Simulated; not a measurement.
# How far exchange reaches in MnO

Manganosite (MnO), cubic, space group Fm3̄m (No. 225), a = 4.446 Å. The couplings belong to the antiferromagnetic state, calculated with the PBEsol+U functional (a plane-wave cutoff of 420 eV and 10 × 10 × 5 k-points for the magnetic cell of 4 atoms), with U = 4 eV on Mn d; the moments are 4.23 μB on Mn, counted near the atoms alone. They come from small turns of the moments, whose directions were held while everything else could respond. Energies follow E = −Σ J(ij) e(i)·e(j) over all i ≠ j (each pair enters twice) with unit vectors e; J > 0 favours parallel moments.

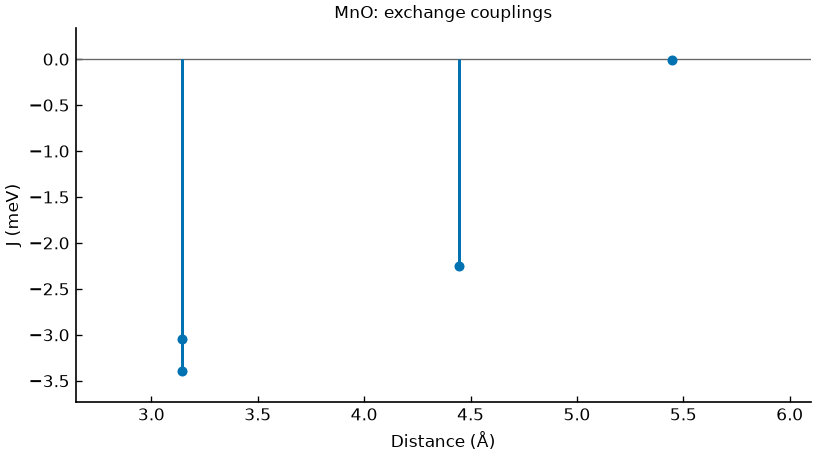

The strongest couplings join Mn–Mn pairs 3.14 Å apart (12 neighbours); they aren't all alike and run from −3.39 to −3.05 meV. The next strongest, −2.25 meV at 4.45 Å, favours antiparallel moments. No pair farther apart than 4.45 Å has more than a tenth of the largest coupling (pairs were taken out to 10.0 Å). Not all pairs are satisfied: 36 % of the summed |J| works against the order that the crystal takes in this run. As a check, the couplings were set against total energies of other collinear orders: the costlier of the two lies 70.1 meV a magnetic atom above this state in self-consistent runs, and 69.0 meV by the couplings. The measured Néel temperature is about 118 K (arXiv:1410.6377).

Wall times of the underlying runs (PBEsol+U, spin-polarised, MnO, cutoff 420 eV), all on 4 threads of Arm Neoverse V2, shared host:

| run | atoms | k-mesh | wall time |
| --- | --- | --- | --- |
| SCF | 2 | 10×10×10 | 0.97 s |
| SCF | 4 | 10×5×10 | 5.1 s |
| SCF, exchange couplings and bands, from a saved state | 4 | 10×10×5 | 1.8 min |

Each time is that of one step. Some steps read the files of earlier runs, which need not all be listed here.
